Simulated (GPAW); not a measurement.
# Near-edge structure at the O K edge of IrO2 (P4_2/mnm), part 2 of 4

How does the O K edge of IrO2 (P4_2/mnm) move when the bonds are compressed or stretched?

GPAW 26.7.0; X-ray absorption from dipole matrix elements to empty bands, plane-wave PAW PBE.

So far. Step 2 (The field without a hole): The mesh shows no gap, so the system is treated as a metal and the core electron is put at the Fermi level (neutral cell).

### 4. Spectrum with XCH, O atom 3

The holes are 5.5 Å apart. In GPAW the data set carries the hole's charge, so charge=0 means a charged cell and charge=-1 a neutral one. The excited electron is kept in the cell, where it fills the lowest empty states and screens the hole. After the field has converged, empty bands are computed with the density fixed and the dipole matrix elements are summed.

The absorber has 1 Ir at 1.96 Å and 2 Ir at 2.00 Å (distorted trigonal planar, site symmetry m2m).

xas.py

```python
import numpy as np
from ase import Atoms
from ase.parallel import parprint, paropen
from gpaw import GPAW, PW, FermiDirac, Mixer, MixerDif, setup_paths
from gpaw.test import gen
setup_paths.insert(0, '.')
gen('O', name='fch1s', xcname='PBE', corehole=(1, 0, 1), write_xml=True)
from gpaw.mpi import world
world.barrier()

atoms = Atoms('Ir4O8',
    cell=[[4.5051, 0, 3.1586],
     [0, 4.5051, 3.1586],
     [-4.5051, 0, 3.1586]],
    scaled_positions=[[0.25, 0.5, 0.75],
     [0.75, 0.5, 0.25],
     [0, 0, 0],
     [0.5, 0, 0.5],
     [0.5577, 0.1923, 0.75],
     [0.0577, 0.1923, 0.25],
     [0, 0.6923, 0.3077],
     [0.5, 0.6923, 0.8077],
     [0.9423, 0.8077, 0.75],
     [0.4423, 0.8077, 0.25],
     [0, 0.3077, 0.6923],
     [0.5, 0.3077, 0.1923]],
    pbc=True)
atoms.calc = calc = GPAW(legacy_gpaw=True, mode=PW(500, force_complex_dtype=True), xc='PBE', setups={4: 'fch1s'},
    kpts={'size': (5, 5, 5), 'gamma': True}, occupations=FermiDirac(0.1),
    charge=-1, mixer=Mixer(0.1, 5, 50), maxiter=150,
    convergence={'density': 0.0001, 'eigenstates': 1e-6}, txt='scf.txt')
energy = atoms.get_potential_energy() + calc.get_reference_energy()
ef = calc.get_fermi_level()
out = dict(energy=energy, fermi=ef, forces=atoms.get_forces().tolist())
parprint(f'all-electron energy {energy:.4f} eV, Fermi level {ef:.4f} eV')
ev = np.array([[calc.get_eigenvalues(k, s) for k in range(len(calc.get_ibz_k_points()))] for s in range(calc.get_number_of_spins())])
out['homo'], out['lumo'], out['counts'] = ev[ev < ef].max(), ev[ev > ef].min(), sorted(set((ev < ef).sum((0, 2)).tolist()))
out['filled'] = (ev[:, 0] < ef).sum(1).tolist()

from ase.units import Ha
from gpaw.xas import dipole_matrix_elements
nb = int(calc.get_number_of_electrons() / 2) + 99
top, nb = nb, nb + 8 + nb // 12
nscf = calc.fixed_density(kpts={'size': (7, 7, 7), 'gamma': True}, nbands=nb,
    convergence={'bands': top, 'eigenstates': 5e-3}, maxiter=60, txt='nscf.txt')
cell = atoms.cell.array
ops = [cell.T @ U.T @ np.linalg.inv(cell.T) for U in nscf.wfs.kd.symmetry.op_scc]
E = np.arange(-6, 34, 0.1)
fwhm = np.interp(E, [4, 25], [0.9, 3.5])
Y, X, zero, highest = 0, 0, 1e9, 1e9
for spin in range(nscf.get_number_of_spins()):
    wfs = nscf.wfs
    mine = wfs.bd.get_slice()  # this rank's bands
    A = dipole_matrix_elements(wfs.setups[4])
    eps = np.zeros((wfs.kd.nibzkpts, nb))
    d = np.zeros((3, A.shape[1], wfs.kd.nibzkpts, nb), complex)
    for kpt in wfs.kpt_u:
        if kpt.s == spin and 4 in kpt.P_ani:
            eps[kpt.k, mine] = kpt.eps_n * Ha
            d[:, :, kpt.k, mine] = (kpt.weight * wfs.nspins / 2) ** 0.5 * np.inner(A, kpt.P_ani[4])
    world.sum(eps)
    world.sum(d)
    T = np.einsum('amkn,bmkn->abkn', d, d.conj()).real
    T = sum(np.einsum('ai,ijkn,bj->abkn', R, T, R) for R in ops) / len(ops)
    empty = eps > ef
    zero, highest = min(zero, eps[empty].min()), min(highest, eps[:, top - 1].min())
    lines = [(eps, T, empty)] if spin == 0 else lines + [(eps, T, empty)]
for eps, T, empty in lines:
    f = np.einsum('aakn->akn', T).reshape(3, -1)
    x = eps.ravel() - zero
    w = np.interp(x, E, fwhm) / 2.35482
    g = np.exp(-0.5 * ((E[:, None] - x) / w) ** 2) / (w * (2 * np.pi) ** 0.5)
    Y = Y + (f * empty.ravel()) @ g.T
    X = X + (f * ~empty.ravel()) @ g.T
out.update(E=E.round(2).tolist(), xas=Y.tolist(), xes=X.tolist(), zero=zero, valid=highest - zero, nk=len(eps), nb=nb)
for i in range(0, len(E), 10):
    parprint(f'{E[i]:7.2f}', *(f'{v:10.3e}' for v in Y[:, i]))
import json
with paropen('out.json', 'w') as f:
    json.dump(out, f)
```

Run with:

```bash
$ OMP_NUM_THREADS=1 mpirun -n 4 gpaw python xas.py
```

Numbers of over 12 decimals in the logs are rounded to 6 here.

The program printed:

```text
Input parameters:
  charge: -1
  convergence: {density: 0.0001,
                eigenstates: 1e-06}
  kpts: {gamma: True,
         size: (5, 5, 5)}
  maxiter: 150
  mixer: {backend: pulay,
          beta: 0.1,
          method: separate,
          nmaxold: 5,
          weight: 50}
  mode: {ecut: 500.0,
         force_complex_dtype: True,
         name: pw}
  occupations: {fixmagmom: False,
                name: fermi-dirac,
                width: 0.1}
  setups: {4: fch1s}
  xc: PBE

Initialize ...

[... PAW data sets ...]

Reference energy: -1953711.416819  # eV

Spin-paired calculation

[... convergence settings ...]
Symmetries present (total): 2
  [... symmetry matrices ...]

125 k-points: 5 x 5 x 5 Monkhorst-Pack grid
39 k-points in the irreducible part of the Brillouin zone
       k-points in crystal coordinates                weights
   0:     0.00000000    0.00000000    0.00000000          1/125
   1:     0.00000000    0.20000000    0.20000000          2/125
   2:     0.00000000    0.40000000    0.40000000          2/125
   3:     0.20000000   -0.40000000   -0.40000000          2/125
   4:     0.20000000   -0.40000000    0.40000000          4/125
   5:     0.20000000   -0.20000000   -0.40000000          4/125
   6:     0.20000000   -0.20000000   -0.20000000          2/125
   7:     0.20000000   -0.20000000    0.40000000          4/125
   8:     0.20000000    0.00000000   -0.20000000          4/125
   9:     0.20000000    0.00000000    0.00000000          2/125
          ...
  38:     0.40000000    0.40000000    0.40000000          2/125

Wave functions: Plane wave expansion
  Cutoff energy: 500.000 eV
  Number of coefficients (min, max): 3242, 3280
  Pulay-stress correction: 0.000000 eV/Ang^3 (de/decut=0.000000)
  Using FFTW library
  Wavefunction extrapolation:
    Improved wavefunction reuse through dual PAW basis

Occupation numbers: Fermi-Dirac:
  width: 0.1000  # eV

Eigensolver
   Davidson(niter=2)

Densities:
  Coarse grid: 30*30*30 grid
  Fine grid: 60*60*60 grid
  Total Charge: 0.000000

Density mixing:
  Method: separate
  Backend: pulay
  Linear mixing parameter: 0.1
  old densities: 5
  Width of damping distribution: 1.1
  Damping of long wavelength oscillations: 50

[... Hamiltonian set-up ...]
Number of atoms: 12
Number of atomic orbitals: 80
Number of bands in calculation: 70
Number of valence electrons: 109
Bands to converge: occupied

... initialized

Initializing position-dependent things.

Density initialized from atomic densities
Creating initial wave functions:
  70 bands from LCAO basis set

                   O

              O

                   O
           Ir         Ir
             OO
        O          O
               Ir

             O

               Ir

Atomic positions and initial magnetic moments

Positions:
   0 Ir    -2.252550    2.252550    4.737900    ( 0.0000,  0.0000,  0.0000)
   1 Ir     2.252550    2.252550    4.737900    ( 0.0000,  0.0000,  0.0000)
   2 Ir     0.000000    0.000000    0.000000    ( 0.0000,  0.0000,  0.0000)
   3 Ir     0.000000    0.000000    3.158600    ( 0.0000,  0.0000,  0.0000)
   4 O     -0.866331    0.866331    4.737900    ( 0.0000,  0.0000,  0.0000)
   5 O     -0.866331    0.866331    1.579300    ( 0.0000,  0.0000,  0.0000)
   6 O     -1.386219    3.118881    3.158600    ( 0.0000,  0.0000,  0.0000)
   7 O     -1.386219    3.118881    6.317200    ( 0.0000,  0.0000,  0.0000)
   8 O      0.866331    3.638769    7.896500    ( 0.0000,  0.0000,  0.0000)
   9 O      0.866331    3.638769    4.737900    ( 0.0000,  0.0000,  0.0000)
  10 O     -3.118881    1.386219    3.158600    ( 0.0000,  0.0000,  0.0000)
  11 O      1.386219    1.386219    3.158600    ( 0.0000,  0.0000,  0.0000)

Unit cell:
           periodic     x           y           z      points  spacing
  1. axis:    yes    4.505100    0.000000    3.158600    30     0.1495
  2. axis:    yes    0.000000    4.505100    3.158600    30     0.1502
  3. axis:    yes   -4.505100    0.000000    3.158600    30     0.1495

  Lengths:   5.502061   5.502061   5.502061
  Angles:   70.757749 109.930137  70.757749

Effective grid spacing dv^(1/3) = 0.1681

iter:   1  -111.947032
iter:   2  -106.434905   -1.08  -1.15
iter:   3  -102.888282   -1.23  -1.27
iter:   4  -101.673922   -1.32  -1.40
iter:   5  -101.655354   -2.18  -1.55
iter:   6  -101.620610c  -1.98  -1.70
iter:   7  -101.557347   -2.64  -2.09
iter:   8  -101.555240   -3.42  -2.30
iter:   9  -101.553638c  -4.08  -2.71
iter:  10  -101.552860c  -4.61  -2.81
iter:  11  -101.552113c  -4.20  -2.91
iter:  12  -101.552116c  -4.99  -3.43
iter:  13  -101.552083c  -6.15c -3.59
iter:  14  -101.552062c  -6.01c -3.67
iter:  15  -101.552083c  -6.14c -3.84
iter:  16  -101.552080c  -6.86c -4.23c

Converged after 16 iterations.

Dipole moment: (-0.153874, -0.159257, 0.005452) |e|*Ang

Energy contributions relative to reference atoms: (reference = -1953711.416819)

Kinetic:       +108.179064
Potential:     -105.527736
External:        +0.000000
XC:            -102.845470
Entropy (-ST):   -0.183007
Local:           -1.266434
SIC:             +0.000000
--------------------------
Free energy:   -101.643584
Extrapolated:  -101.552080

Showing only first 2 kpts
 Kpt  Band  Eigenvalues  Occupancy
  0    52      7.79946    2.00000
  0    53      8.36110    1.99872
  0    54      8.50724    1.99449
  0    55      9.67802    0.00594

  1    52      8.01153    1.99996
  1    53      8.36083    1.99872
  1    54      8.73468    1.94766
[...]
Fermi level: 9.09633

No gap
No difference between direct/indirect transitions

Forces in eV/Ang:
  0 Ir   -2.29536    2.29536   -0.00013
  1 Ir    0.21928   -0.21928   -0.00002
  2 Ir    1.24047   -1.24047    2.29265
  3 Ir    1.24059   -1.24059   -2.29299
  4 O    -0.12845    0.12845    0.00098
  5 O    -0.06391    0.06391    0.00035
  6 O    -0.01752   -0.09726   -0.06921
  7 O    -0.01759   -0.09710    0.06926
  8 O     0.14292   -0.14292   -0.00034
  9 O    -0.50703    0.50703   -0.00032
 10 O     0.09726    0.01752   -0.06921
 11 O     0.09710    0.01759    0.06926
Scalar-relativistic atomic PBE calculation for O (Oxygen, Z=8)
Core hole in 1s state (1s occupation: 1.0)
300 radial gridpoints.
|------------------------------------------------|
|------------------------------------------------|
[... the atom generator's iteration count ...]

Energy contributions:
-------------------------
Kinetic:      +54.482386
XC:            -6.221029
Potential:   -102.872811
-------------------------
Total:        -54.611454

state      eigenvalue         ekin         rmax
-----------------------------------------------
1s^1.0 :   -21.894578    30.998381        0.126
2s^2.0 :    -1.608483     4.112072        0.796
2p^4.0 :    -1.062351     3.814965        0.685
-----------------------------------------------
(units: Bohr and Hartree)

Generating PAW setup
Kinetic energy of the core from tauc = 31.023928
Cutoffs:
rc(s)=1.300
rc(p)=1.130
rc(d)=1.170
rc(vbar)=1.300
rc(comp)=1.260
rc(nct)=1.300

Kinetic energy of the core states: 30.998381
Charge: 1.0
Core electrons: 1.0
Valence electrons: 6.0
Pseudo-core charge: 0.000187
Shape function alpha=6.299
Pseudo-electron charge 5.288669
state    eigenvalue         norm
--------------------------------
2s(2) :    -1.608483     1.066038
*s    :    -0.608483
2p(4) :    -1.062351     0.789101
*p    :    -0.062351
*d    :     0.000000
--------------------------------

Diagonalizing with gridspacing h=0.050

state   all-electron     PAW
-------------------------------
2s:      -1.608483    -1.609927
2p:      -1.062351    -1.068630
*d:                   -0.061610
*f:                   -0.013338
-------------------------------
all-electron energy -1953812.9689 eV, Fermi level 9.0963 eV
[...]
31.00  4.061e-05  4.061e-05  7.265e-05
  32.00  4.623e-05  4.623e-05  7.784e-05
  33.00  5.508e-05  5.508e-05  7.600e-05
```

It took 6 min on 4 MPI ranks of Arm Neoverse V1, shared host; peak memory 0.73 GiB.

The O K spectrum, O atom 3, excited-electron core hole (neutral cell) (energy from the lowest empty level; intensity scaled to a mean of 1 over the first 20 eV; polarised curves are means over the symmetry-equivalent atoms):

| E (eV) | isotropic | ε ⊥ c | ε ∥ c |
| --- | --- | --- | --- |
| -2.0 | 0.00 | 0.00 | 0.00 |
| -0.5 | 0.04 | 0.06 | 0.01 |
| 1.0 | 0.82 | 0.54 | 1.38 |
| 2.5 | 2.62 | 1.86 | 4.14 |
| 4.0 | 0.90 | 1.02 | 0.65 |
| 5.5 | 0.20 | 0.22 | 0.17 |
| 7.0 | 0.63 | 0.60 | 0.69 |
| 8.5 | 1.73 | 1.52 | 2.15 |
| 10.0 | 1.53 | 1.27 | 2.07 |
| 11.5 | 1.15 | 1.17 | 1.13 |
| 13.0 | 1.22 | 1.57 | 0.51 |
| 14.5 | 0.86 | 1.10 | 0.39 |
| 16.0 | 0.54 | 0.58 | 0.45 |
| 17.5 | 0.44 | 0.35 | 0.60 |
| 19.0 | 0.43 | 0.38 | 0.55 |
| 20.5 | 0.58 | 0.65 | 0.42 |
| 22.0 | 0.69 | 0.82 | 0.42 |
| 23.5 | 0.66 | 0.72 | 0.53 |
| 25.0 | 0.69 | 0.68 | 0.69 |
| 26.5 | 0.73 | 0.70 | 0.78 |
| 28.0 | 0.71 | 0.63 | 0.88 |
| 29.5 | 0.75 | 0.61 | 1.03 |
| 31.0 | 0.86 | 0.68 | 1.22 |

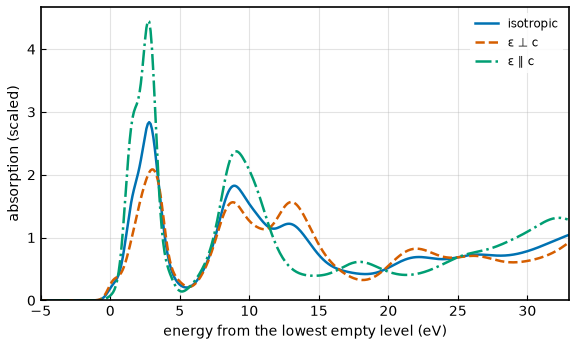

The O K edge, O atom 3, excited-electron core hole (neutral cell): main maxima at 2.8, 8.9 and 12.8 eV.

Main maxima below 24 eV (height): 2.8 eV (2.84), 8.9 eV (1.83) and 12.8 eV (1.22). A K edge sees empty p states; the first features are O p mixed into the empty d states of the Ir neighbours, and the broad ones above probably into the cations' higher empty bands.

The total-energy difference is 538.74 eV. One term is added: -8.91 eV, since the hole is spin-paired here and a spin-polarised one costs that much less in the free atom (computed apart). The photon energy is then 529.83 eV. The functional leaves an error of a few eV in such absolute values.

### 5. Reference energy of the supercell

The cell changes for the next run, so it gets a reference energy of its own.

The cell differs from the one that the last finished run ended in (a 5.502 → 5.390 Å, b 5.502 → 5.390 Å, c 5.502 → 5.390 Å).

scf.py

```python
import numpy as np
from ase import Atoms
from ase.parallel import parprint, paropen
from gpaw import GPAW, PW, FermiDirac, Mixer, MixerDif, setup_paths
from gpaw.test import gen
setup_paths.insert(0, '.')
gen('O', name='nch1s', xcname='PBE', corehole=(1, 0, 0), write_xml=True)
from gpaw.mpi import world
world.barrier()

atoms = Atoms('Ir4O8',
    cell=[[4.41313338, 0, 3.09412068],
     [0, 4.41313338, 3.09412068],
     [-4.41313338, 0, 3.09412068]],
    scaled_positions=[[0.25, 0.5, 0.75],
     [0.75, 0.5, 0.25],
     [0, 0, 0],
     [0.5, 0, 0.5],
     [0.5577, 0.1923, 0.75],
     [0.0577, 0.1923, 0.25],
     [0, 0.6923, 0.3077],
     [0.5, 0.6923, 0.8077],
     [0.9423, 0.8077, 0.75],
     [0.4423, 0.8077, 0.25],
     [0, 0.3077, 0.6923],
     [0.5, 0.3077, 0.1923]],
    pbc=True)
atoms.calc = calc = GPAW(legacy_gpaw=True, mode=PW(500, force_complex_dtype=True), xc='PBE', setups={4: 'nch1s'},
    kpts={'size': (5, 5, 5), 'gamma': True}, occupations=FermiDirac(0.1),
    charge=0, mixer=Mixer(0.1, 5, 50), maxiter=150,
    convergence={'density': 0.0001, 'eigenstates': 1e-6}, txt='scf.txt')
energy = atoms.get_potential_energy() + calc.get_reference_energy()
ef = calc.get_fermi_level()
out = dict(energy=energy, fermi=ef, forces=atoms.get_forces().tolist())
parprint(f'all-electron energy {energy:.4f} eV, Fermi level {ef:.4f} eV')
ev = np.array([[calc.get_eigenvalues(k, s) for k in range(len(calc.get_ibz_k_points()))] for s in range(calc.get_number_of_spins())])
out['homo'], out['lumo'], out['counts'] = ev[ev < ef].max(), ev[ev > ef].min(), sorted(set((ev < ef).sum((0, 2)).tolist()))
out['filled'] = (ev[:, 0] < ef).sum(1).tolist()
import json
with paropen('out.json', 'w') as f:
    json.dump(out, f)
```

Run with:

```bash
$ OMP_NUM_THREADS=1 mpirun -n 4 gpaw python scf.py
```

The program printed:

```text
Input parameters:
  convergence: {density: 0.0001,
                eigenstates: 1e-06}
  kpts: {gamma: True,
         size: (5, 5, 5)}
  maxiter: 150
  mixer: {backend: pulay,
          beta: 0.1,
          method: separate,
          nmaxold: 5,
          weight: 50}
  mode: {ecut: 500.0,
         force_complex_dtype: True,
         name: pw}
  occupations: {fixmagmom: False,
                name: fermi-dirac,
[...]
2s(2) :    -0.880545     1.081993
*s    :     0.119455
2p(4) :    -0.331818     0.878848
*p    :     0.668182
*d    :     0.000000
--------------------------------

Diagonalizing with gridspacing h=0.050

state   all-electron     PAW
-------------------------------
2s:      -0.880545    -0.881653
2p:      -0.331818    -0.335594
*d:                    0.049820
*f:                    0.077145
-------------------------------
all-electron energy -1954351.0376 eV, Fermi level 9.9932 eV
[key lines of the parts left out:]
Converged after 16 iterations.
Dipole moment: (0.000002, -0.000012, -0.000006) |e|*Ang
Free energy:    -84.913264
Fermi level: 9.99317
```

It took 73 s on 4 MPI ranks; peak memory 0.29 GiB.

Reference energy: -1954351.038 eV with the cores included.

### 6. Spectrum with XCH, O atom 3

Shorter bonds are expected to push antibonding states and scattering resonances up, and longer ones down; the cell is scaled to test that.

Changed against the first core-hole run: volume scale from 1 to 0.94.

xas.py: that of step 4 with these lines changed.

```diff
@@ -11,5 +11,5 @@
 atoms = Atoms('Ir4O8',
-    cell=[[4.5051, 0, 3.1586],
-     [0, 4.5051, 3.1586],
-     [-4.5051, 0, 3.1586]],
+    cell=[[4.41313338, 0, 3.09412068],
+     [0, 4.41313338, 3.09412068],
+     [-4.41313338, 0, 3.09412068]],
     scaled_positions=[[0.25, 0.5, 0.75],
@@ -41,3 +41,3 @@
 from gpaw.xas import dipole_matrix_elements
-nb = int(calc.get_number_of_electrons() / 2) + 99
+nb = int(calc.get_number_of_electrons() / 2) + 95
 top, nb = nb, nb + 8 + nb // 12
```

Run with:

```bash
$ OMP_NUM_THREADS=1 mpirun -n 4 gpaw python xas.py
```

The program printed:

```text
Input parameters:
  charge: -1
  convergence: {density: 0.0001,
                eigenstates: 1e-06}
  kpts: {gamma: True,
         size: (5, 5, 5)}
  maxiter: 150
  mixer: {backend: pulay,
          beta: 0.1,
          method: separate,
          nmaxold: 5,
          weight: 50}
  mode: {ecut: 500.0,
         force_complex_dtype: True,
         name: pw}
  occupations: {fixmagmom: False,
[...]
*p    :    -0.062351
*d    :     0.000000
--------------------------------

Diagonalizing with gridspacing h=0.050

state   all-electron     PAW
-------------------------------
2s:      -1.608483    -1.609927
2p:      -1.062351    -1.068630
*d:                   -0.061610
*f:                   -0.013338
-------------------------------
all-electron energy -1953812.0323 eV, Fermi level 10.2221 eV
[...]
32.00  3.994e-05  3.994e-05  7.269e-05
  33.00  4.500e-05  4.500e-05  8.038e-05
[key lines of the parts left out:]
Converged after 16 iterations.
Dipole moment: (-0.153283, -0.159077, 0.004767) |e|*Ang
Free energy:   -100.698915
Fermi level: 10.22214
```

Wall time 5.4 min (4 MPI ranks); peak memory 0.68 GiB.

```
E (eV)  first run  this run
  -2.0       0.00      0.00
  -1.0       0.00      0.00
   0.0       0.19      0.19
   1.0       0.82      0.44
   2.0       2.02      1.76
   3.0       2.73      2.80
   4.0       0.90      1.49
   5.0       0.25      0.37
   6.0       0.26      0.24
   7.0       0.63      0.50
   8.0       1.39      1.19
   9.0       1.82      1.73
  10.0       1.53      1.54
  11.0       1.25      1.44
  12.0       1.15      1.26
  13.0       1.22      1.18
  14.0       1.02      1.06
  15.0       0.72      0.79
  16.0       0.54      0.56
  17.0       0.46      0.46
  18.0       0.42      0.42
  19.0       0.43      0.42
  20.0       0.52      0.47
  21.0       0.63      0.57
  22.0       0.69      0.66
  23.0       0.67      0.67
  24.0       0.66      0.65
  25.0       0.69      0.65
  26.0       0.72      0.69
  27.0       0.72      0.71
  28.0       0.71      0.69
  29.0       0.73      0.68
  30.0       0.78      0.70
  31.0       0.86      0.76
  32.0       0.95      0.85
```

Against the first run the r.m.s. difference is 17 %. A shift of +0.4 eV leaves 7 %. The highest intensity below 16 eV goes from 2.8 eV (2.84) to 3.1 eV (2.81).

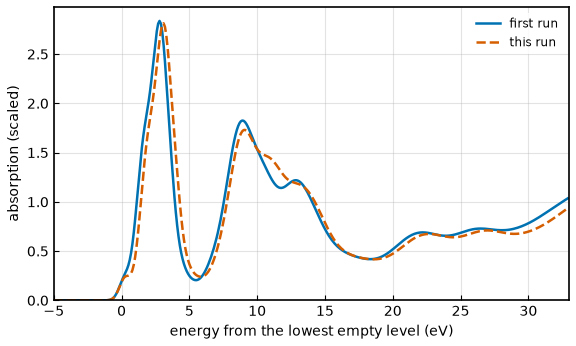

The effect of the change (volume scale from 1 to 0.94).

The photon energy of the zero moves by +0.26 eV.

### 7. Supercell without a hole, the energy reference

The cell changes for the next run, so it gets a reference energy of its own.

The cell differs from the one that the last finished run ended in (a 5.390 → 5.446 Å, b 5.390 → 5.446 Å, c 5.390 → 5.446 Å).

scf.py: that of step 5 with these lines changed.

```diff
@@ -11,5 +11,5 @@
 atoms = Atoms('Ir4O8',
-    cell=[[4.41313338, 0, 3.09412068],
-     [0, 4.41313338, 3.09412068],
-     [-4.41313338, 0, 3.09412068]],
+    cell=[[4.45959083, 0, 3.12669277],
+     [0, 4.45959083, 3.12669277],
+     [-4.45959083, 0, 3.12669277]],
     scaled_positions=[[0.25, 0.5, 0.75],
```

Run with:

```bash
$ OMP_NUM_THREADS=1 mpirun -n 4 gpaw python scf.py
```

The program printed:

```text
Input parameters:
  convergence: {density: 0.0001,
                eigenstates: 1e-06}
  kpts: {gamma: True,
         size: (5, 5, 5)}
  maxiter: 150
  mixer: {backend: pulay,
          beta: 0.1,
          method: separate,
          nmaxold: 5,
          weight: 50}
  mode: {ecut: 500.0,
         force_complex_dtype: True,
         name: pw}
  occupations: {fixmagmom: False,
                name: fermi-dirac,
[...]
2s(2) :    -0.880545     1.081993
*s    :     0.119455
2p(4) :    -0.331818     0.878848
*p    :     0.668182
*d    :     0.000000
--------------------------------

Diagonalizing with gridspacing h=0.050

state   all-electron     PAW
-------------------------------
2s:      -0.880545    -0.881653
2p:      -0.331818    -0.335594
*d:                    0.049820
*f:                    0.077145
-------------------------------
all-electron energy -1954351.4943 eV, Fermi level 9.4203 eV
[key lines of the parts left out:]
Converged after 13 iterations.
Dipole moment: (-0.000000, -0.000000, -0.000000) |e|*Ang
Free energy:    -85.374129
Fermi level: 9.42033
```

It took 69 s on 4 MPI ranks; peak memory 0.3 GiB; 4.6 min of CPU time.

Reference energy: -1954351.494 eV with the cores included.

(Continued in part 3 of 4.)

[Banner, clock and machine lines of the logs are left out without a mark of their own.]

[Logs are printed without paths, hosts, clocks, repeated set-up lines and the standing remarks that a program may print on its own settings, such as how far it seeks lower states.]

[Hosts, paths, dates, database ids (printed as entryN), source tags and the programs' standing remarks are cut or masked in the printed files.]

[Lists of maxima count a maximum above −3 eV only where it reaches 4 % of the highest in the window and stands out from its surroundings by 2 % of it (1.5 % where it reaches 55 %); shoulders and weaker maxima are passed over, and of the rest the first, up to two pre-edge ones and the few strongest are named.]
